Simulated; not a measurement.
# The band structure of Mn₃Si by spin

Mn₃Si in the cubic space group Fm3̄m, with a = 5.722 Å. An r²SCAN calculation by the program (a plane-wave cutoff of 500 eV and 10 × 10 × 10 k-points). The cell of 4 atoms carries a moment of 3.46 μB. Zero is the Fermi level, the same for both spins.

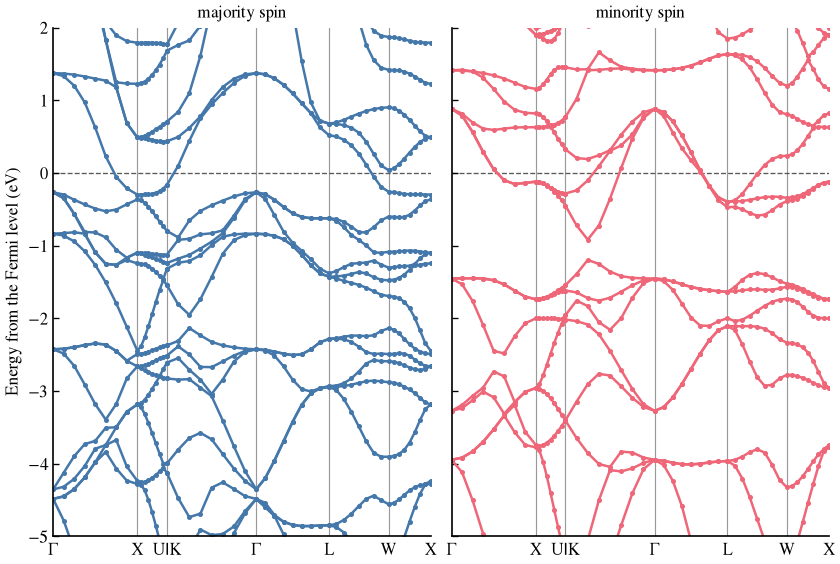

One majority band crosses the Fermi level. Three minority bands cross the Fermi level. The bands are those of this one magnetic state; whether another order of the moments lies lower isn't tested here.

The run (SCF, states at listed k-points, bands and DOS, r2SCAN, spin-polarised, Mn3Si, 4 atoms, k-mesh 10×10×10, cutoff 500 eV, dense mesh 14×14×14) took 84 s on 4 threads of Intel Xeon Platinum 8488C (Sapphire Rapids), shared host.
